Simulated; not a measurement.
# Single-point calculation of Si₁₂HO₂₄ (part 1 of 2)

System: Si₁₂HO₂₄ (defect cell, 37 atoms in the cell).
Method: DFT, PBE, plane waves, PAW, spin-polarised.

The structure derives from a Materials Project entry.

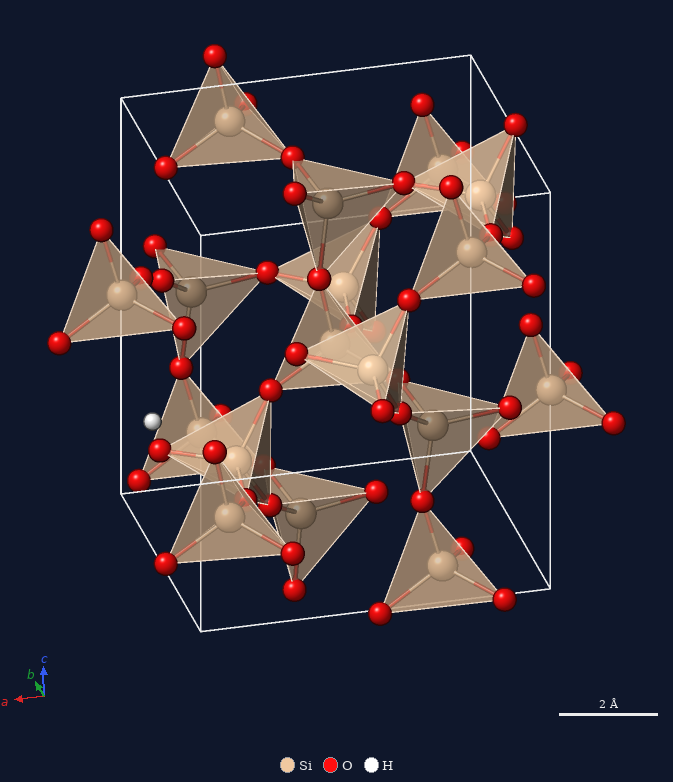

**Figure 1.** The input geometry (polyhedral view of the cell of the calculation, seen at an oblique angle; polyhedra are completed across the faces of the cell). An atom can appear more than once, as a periodic image.

The input:
```yaml
crystal:
  lattice:
    - [5.1053795026, 0.0, 5.5850507228]
    - [5.1053795026, 0.0, -5.5850507228]
    - [1.0e-10, 8.8427766904, 0.0]
  atoms:
    - { symbol: Si, position: [0.7028462359, 0.0471537641, 0.25] }
    - { symbol: Si, position: [0.2140996319, 0.5359003681, 0.25] }
    - { symbol: Si, position: [0.9600291289, 0.2934278334, 0.7515256445] }
    - { symbol: Si, position: [0.4565721666, 0.7899708711, 0.7484743555] }
    - { symbol: Si, position: [0.2901167146, 0.9562227545, 0.2514985849], spin: 0.091 }
    - { symbol: Si, position: [0.7937772455, 0.4598832854, 0.2485014151], spin: 0.091 }
    - { symbol: Si, position: [0.5454745783, 0.2045254217, 0.75] }
    - { symbol: Si, position: [0.0376373138, 0.7123626862, 0.75] }
    - { symbol: Si, position: [0.7462384907, 0.7529592748, -0.0003458956], spin: 0.091 }
    - { symbol: Si, position: [0.2528820903, 0.2462067071, 0.0002673669] }
    - { symbol: Si, position: [-0.0029592748, 0.0037615093, 0.5003458956], spin: 0.091 }
    - { symbol: Si, position: [0.5037932929, 0.4971179097, 0.4997326331] }
    - { symbol: O, position: [0.4962122487, 1.0063074287, 0.2965002205] }
    - { symbol: O, position: [0.0045940845, 0.4895036039, 0.2877690585], spin: 0.091 }
    - { symbol: O, position: [0.7529321888, 0.2458307356, 0.7944828639] }
    - { symbol: O, position: [0.2469665475, 0.7542940142, 0.7890164273] }
    - { symbol: O, position: [0.325927718, 0.4803322199, 0.3962489381] }
    - { symbol: O, position: [0.8187002324, 1.0024460307, 0.3977099319], spin: 0.091 }
    - { symbol: O, position: [0.5691451815, 0.7352556117, 0.8949320366] }
    - { symbol: O, position: [0.0756432545, 0.2422817241, 0.8969054335] }
    - { symbol: O, position: [0.1741475079, 0.0093692594, 0.396296191], spin: 0.091 }
    - { symbol: O, position: [0.6825057481, 0.5130669334, 0.3965283213] }
    - { symbol: O, position: [0.4291612262, 0.2532731597, 0.8956079785] }
    - { symbol: O, position: [0.9246405739, 0.7677467609, 0.8962889113] }
    - { symbol: O, position: [0.2604963961, 0.7454059155, 0.2122309415], spin: 0.091 }
    - { symbol: O, position: [0.7436925713, 0.2537877513, 0.2034997795] }
    - { symbol: O, position: [0.5041692644, 0.9970678112, 0.7055171361] }
    - { symbol: O, position: [-0.0042940142, 0.5030334525, 0.7109835727] }
    - { symbol: O, position: [0.7475539693, 0.9312997676, 0.1022900681], spin: 0.091 }
    - { symbol: O, position: [0.2696677801, 0.424072282, 0.1037510619] }
    - { symbol: O, position: [0.0147443883, 0.1808548185, 0.6050679634] }
    - { symbol: O, position: [0.5077182759, 0.6743567455, 0.6030945665] }
    - { symbol: O, position: [0.2369330666, 0.0674942519, 0.1034716787] }
    - { symbol: O, position: [0.7406307406, 0.5758524921, 0.103703809], spin: 0.091 }
    - { symbol: O, position: [0.4967268403, 0.3208387738, 0.6043920215] }
    - { symbol: O, position: [0.9822532391, 0.8253594261, 0.6037110887] }
    - { symbol: H, position: [0.9569566889, 0.7930433111, 0.25], spin: 0.091 }
  host:
    lattice:
      - [5.1053795026, 0.0, 0.0]
      - [-2.5526897513, 4.4213883452, 0.0]
      - [0.0, 0.0, 5.5850507228]
    atoms:
      - { symbol: Si, position: [0.0, 0.5, 0.6666666667] }
      - { symbol: Si, position: [0.5, 0.5, 0.3333333333] }
      - { symbol: Si, position: [0.5, 0.0, 0.0] }
      - { symbol: O, position: [0.7919802235, 0.583960447, 0.5] }
      - { symbol: O, position: [0.2080197765, 0.7919802235, 0.8333333333] }
      - { symbol: O, position: [0.583960447, 0.7919802235, 0.1666666667] }
      - { symbol: O, position: [0.2080197765, 0.416039553, 0.5] }
      - { symbol: O, position: [0.7919802235, 0.2080197765, 0.8333333333] }
      - { symbol: O, position: [0.416039553, 0.2080197765, 0.1666666667] }
basis:
  xc_grid: 2
kpoints:
  mp_grid: { grid: [2, 2, 2], shift: [0.5, 0.5, 0.5] }
hamiltonian:
  xc: pbe
  pseudopotentials: { kind: paw, source: dft }
scf:
  occupations: { method: gaussian, width: 0.01 }
output:
  forces: true
  eigenvalues: true
magnetization:
  spin_polarized: true
```

Run on 4 threads of Arm Neoverse V1, 24 GiB of memory available, shared host.

Launched with:
```bash
dft run input.yaml --threads 4 --pin off --max-ram 10240MiB --backend cpu --events-out ev --progress --plain --runs-dir out
```

The program's output:
```
Engine: dft, aarch64-unknown-linux-gnu
Pseudopotentials: kind: paw
Pseudopotential: Si, paw, valence charge 4, recommended cutoff 460 eV (normal), Si.paw
Pseudopotential: O, paw, valence charge 6, recommended cutoff 930 eV (normal), O.paw
Pseudopotential: H, paw, valence charge 1, recommended cutoff 800 eV (normal), H.paw
Functional definition: PBE
  parameter kappa = 0.804
  parameter beta = 0.06672455060314922
  exchange = pbe_x(kappa = kappa, mu = beta*pi^2/3)
  correlation = pbe_c(beta = beta)
Crystal: 37 atoms, lattice volume = 504.282 Å³
Basis set: ecut = 930 eV, 32425 PW (Γ), exchange–correlation on 180×180×200 points (8 copies of the dense FFT grid, shifted against one another)
Bands: 135, of which v1, the nominal top of the filled ones, is band 97 counted from 1 (96 counted from 0)
Symmetry: 2 space group operations
Space group: C2 (ITA 5), of the structure as read, at distance tolerance 8.0e-5 Å
Magnetic group: BNS 5.13 (UNI 20), of the structure as read, at distance tolerance 8.0e-5 Å
k-points: 3 of 8 (time reversal used)
Non-local potential: Si, projectors of the file, l = 0: 2, l = 1: 3, l = 2: 1
Non-local potential: O, projectors of the file, l = 0: 2, l = 1: 2, l = 2: 1
Non-local potential: H, projectors of the file, l = 0: 2, l = 1: 1, l = 2: 1
PAW form: soft (Blöchl's): semilocal exchange-correlation on the pseudo side does not see the compensation charge
PAW one-centre angular grid: Si, 110 points (default); XC on 64 Gauss nodes
PAW one-centre angular grid: O, 110 points (default); XC on 64 Gauss nodes
PAW one-centre angular grid: H, 110 points (default); XC on 64 Gauss nodes
Starting moments: Σ|m| = 1.001 μB on 11 of 37 sites
Initial wavefunctions: pseudopotential atomic-orbital guess
Functional: x = pbe(κ = 0.804, μ = 0.2195149727645171), c = pbe(β = 0.06672455060314922)
SCF iter   1: F=—  HF=-21321.236865 eV  |F-HF|=—  |Δ(HF+E_count)|=         —  Δρ=6.53e-2 (↑6.40e-2 ↓6.53e-2)  dr2=7.36e1  dr2_m=3.88e-1  M=1.000 μB ∫|m|=1.047 μB  β_m=0.30  ethr=3.10e-3  ⟨swp⟩=8.0  Hψ=4400  notcnv=0  defer=25
preconditioner: auto → Resta (q_TF=auto, 2.325 Å⁻¹)  ε∞=2.7  [insulator: Δε(μ)=0.316 eV  Ē_g=17.817 eV  σ=0.010 eV  W_gap=1.00  n_scr=108 (ndim 8)  ℏωp=23.0 eV  f_vac=0.023  D(μ)=0.00/eV (n_scr^D=0)  ε∞_Penn≈2.7]
spin=Collinear: Resta preconditioning applied to the charge; magnetization (m = ρ↑ − ρ↓) channel mixes plain (no charge-response kernel on spin).
SCF iter   2: F=—  HF=-21303.673856 eV  |F-HF|=—  |Δ(HF+E_count)|=    1.76e1  Δρ=2.86e-2 (↑2.84e-2 ↓2.86e-2)  dr2=1.47e1  dr2_m=2.08e-1  M=1.000 μB ∫|m|=1.042 μB  β_m=0.30  ethr=3.10e-3  ⟨swp⟩=3.0  Hψ=1572  notcnv=0  defer=200
SCF iter   3: F=—  HF=-21300.704021 eV  |F-HF|=—  |Δ(HF+E_count)|=    2.97e0  Δρ=1.63e-2 (↑1.63e-2 ↓1.55e-2)  dr2=2.01e0  dr2_m=1.10e-1  M=1.000 μB ∫|m|=1.060 μB  β_m=0.30  ethr=3.10e-3  ⟨swp⟩=2.3  Hψ=1335  notcnv=0  defer=200
SCF iter   4: F=—  HF=-21300.780515 eV  |F-HF|=—  |Δ(HF+E_count)|=   7.65e-2  Δρ=4.06e-3 (↑3.81e-3 ↓4.06e-3)  dr2=6.17e-2  dr2_m=5.81e-2  M=1.000 μB ∫|m|=1.048 μB  β_m=0.30  ethr=1.04e-3  ⟨swp⟩=2.5  Hψ=1226  notcnv=0  defer=200
SCF iter   5: F=—  HF=-21300.854791 eV  |F-HF|=—  |Δ(HF+E_count)|=   7.43e-2  Δρ=3.01e-3 (↑2.86e-3 ↓3.01e-3)  dr2=2.04e-2  dr2_m=3.23e-2  M=1.000 μB ∫|m|=1.039 μB  β_m=0.30  ethr=3.20e-5  ⟨swp⟩=3.5  Hψ=1238  notcnv=0  defer=200
SCF iter   6: F=—  HF=-21300.914769 eV  |F-HF|=—  |Δ(HF+E_count)|=   6.00e-2  Δρ=2.12e-3 (↑2.12e-3 ↓2.00e-3)  dr2=1.04e-3  dr2_m=1.91e-2  M=1.000 μB ∫|m|=1.038 μB  β_m=0.30  ethr=1.06e-5  ⟨swp⟩=3.5  Hψ=1106  notcnv=0  defer=200
SCF iter   7: F=—  HF=-21300.935992 eV  |F-HF|=—  |Δ(HF+E_count)|=   2.12e-2  Δρ=1.57e-3 (↑1.57e-3 ↓1.51e-3)  dr2=3.96e-4  dr2_m=1.08e-2  M=1.000 μB ∫|m|=1.038 μB  β_m=0.30  ethr=5.37e-7  ⟨swp⟩=3.5  Hψ=1402  notcnv=0  defer=200
Mixer restart at iter 7: flushing history
spin-set hold released at iteration 7 (site moments contracting): the magnetisation degrees of freedom join the quasi-Newton model from the next iteration; the mixer history was flushed
SCF iter   8: F=—  HF=-21300.949612 eV  |F-HF|=—  |Δ(HF+E_count)|=   1.36e-2  Δρ=1.18e-3 (↑1.18e-3 ↓1.15e-3)  dr2=3.25e-4  dr2_m=6.15e-3  M=1.000 μB ∫|m|=1.038 μB  β_m=0.65  ethr=2.05e-7  ⟨swp⟩=3.5  Hψ=1234  notcnv=0  defer=200
SCF iter   9: F=—  HF=-21300.973277 eV  |F-HF|=—  |Δ(HF+E_count)|=   2.37e-2  Δρ=1.36e-4 (↑1.36e-4 ↓1.12e-4)  dr2=2.59e-4  dr2_m=3.38e-5  M=1.000 μB ∫|m|=1.040 μB  β_m=0.82  ethr=1.68e-7  ⟨swp⟩=5.5  Hψ=1904  notcnv=0  defer=200
SCF iter  10: F=—  HF=-21300.973453 eV  |F-HF|=—  |Δ(HF+E_count)|=   1.76e-4  Δρ=8.24e-5 (↑7.05e-5 ↓8.24e-5)  dr2=8.76e-5  dr2_m=1.55e-6  M=1.000 μB ∫|m|=1.040 μB  β_m=0.77  ethr=1.34e-7  ⟨swp⟩=3.0  Hψ=1485  notcnv=0  defer=200
SCF iter  11: F=—  HF=-21300.973286 eV  |F-HF|=—  |Δ(HF+E_count)|=   1.67e-4  Δρ=2.80e-5 (↑1.56e-5 ↓2.80e-5)  dr2=6.54e-6  dr2_m=4.96e-7  M=1.000 μB ∫|m|=1.040 μB  β_m=0.77  ethr=4.54e-8  ⟨swp⟩=2.5  Hψ=1269  notcnv=0  defer=200
SCF iter  12: F=—  HF=-21300.973296 eV  |F-HF|=—  |Δ(HF+E_count)|=   9.43e-6  Δρ=7.86e-6 (↑5.46e-6 ↓7.86e-6)  dr2=5.82e-7  dr2_m=3.31e-8  M=1.000 μB ∫|m|=1.040 μB  β_m=0.89  ethr=3.39e-9  ⟨swp⟩=3.0  Hψ=1163  notcnv=0  defer=200
SCF iter  13: F=—  HF=-21300.973298 eV  |F-HF|=—  |Δ(HF+E_count)|=   1.72e-6  Δρ=5.53e-6 (↑5.35e-6 ↓5.53e-6)  dr2=3.81e-7  dr2_m=2.88e-9  M=1.000 μB ∫|m|=1.040 μB  β_m=0.73  ethr=3.01e-10  ⟨swp⟩=3.0  Hψ=1207  notcnv=0  defer=200
SCF iter  14: F=-21300.973298 eV  HF=-21300.973298 eV  |F-HF|=1.38e-8  |Δ(HF+E_count)|=   3.81e-8  Δρ=6.75e-7 (↑6.75e-7 ↓5.90e-7)  dr2=5.67e-9  dr2_m=4.62e-10  M=1.000 μB ∫|m|=1.040 μB  ethr=5.18e-11  ⟨swp⟩=16.2  Hψ=5703  notcnv=0
SCF 1 converged in 14 iterations: F = -21300.973298 eV  dr2 = 5.67e-9
  greatest PAW one-centre occupation: 0.514 electrons in one spin orbital (limit 2), on the O atom at site 28 (counted from 0), in its partial waves of l = 0
```

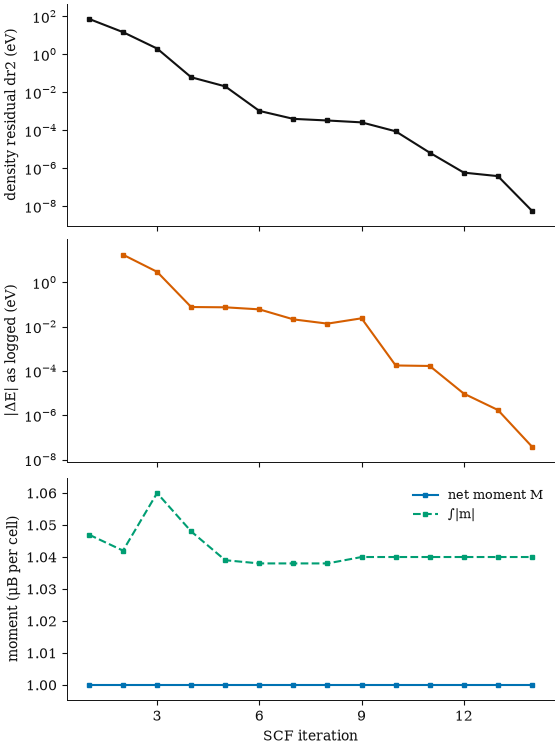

**Figure 2.** Convergence of the self-consistent field: density residual dr2, size of the energy change and magnetic moment against the SCF iteration. The residual falls at every step. The net moment stays at 1.0 μB per cell.

```
SCF converged after 14 iterations
Magnetization: 1.0000 μB (97.0000 up, 96.0000 down)
Absolute magnetization: 1.0397 μB (∫|ρ↑−ρ↓|, with the PAW one-centre terms)
Spin contamination: 0.0017 ħ² per cell (⟨S²⟩ above its minimum at these occupations)
Per-site moments (μB) at R_I (Å): [(6.171251079264231e-5, 0.6680479382439571), (0.00010755190858067012, 0.6688425063104041), (3.5926039033364525e-6, 0.6687636050837602), (3.592603903313627e-6, 0.6687636050837604), (-0.0003829293031456818, 0.6687290784315099), (-0.0003829293031456938, 0.6687290784315102), (2.424712328988428e-6, 0.6685429079004671), (1.4981609293370019e-5, 0.6700613304883505), (-0.0003277997528720828, 0.6694925306843618), (1.455754825396218e-5, 0.6684334291003728), (-0.0003277997528720809, 0.6694925306843613), (1.4557548253957066e-5, 0.6684334291003728), (0.00030753388138228207, 0.6680479382439571), (0.022988820174611076, 0.6712857477134899), (9.734952521931298e-5, 0.66879095431906), (1.9685933365172124e-5, 0.6700613304883506), (0.00017966522047701284, 0.6688425063104042), (0.023421129546216345, 0.6705069004035443), (0.00026219151423433317, 0.6699105718327799), (2.9138430818614684e-5, 0.6686860283026096), (0.016357414796638305, 0.6694925306843613), (0.0016221043942764748, 0.6708640256019099), (0.00015652161760794836, 0.6684334291003728), (0.0013614409627583225, 0.6706497807793468), (0.022988820174611197, 0.6712857477134901), (0.00030753388138218287, 0.6680479382439571), (9.734952521935937e-5, 0.6687909543190594), (1.9685933365097998e-5, 0.6700613304883505), (0.02342112954621631, 0.6705069004035445), (0.00017966522047710272, 0.6688425063104041), (0.00026219151423433924, 0.6699105718327799), (2.9138430818687675e-5, 0.6686860283026096), (0.0016221043942764844, 0.6708640256019102), (0.01635741479663821, 0.6694925306843618), (0.0001565216176080292, 0.6684334291003728), (0.0013614409627582713, 0.6706497807793461), (0.724103311612697, 0.9768659006039025)]
Free energy (F): -21300.973298 eV
Harris-Foulkes:  -21300.973298 eV  (|F-HF|=1.38e-8)
Internal energy: -21300.973298 eV  (E = F + TS)
E sigma→0 (E₀):  -21300.973298 eV
Fermi energy:    4.572435 eV
```

The run behind this (37 atoms in its input) took 80 s of wall time on 4 threads of Arm Neoverse V1. The machine was shared, and the program was a development build.
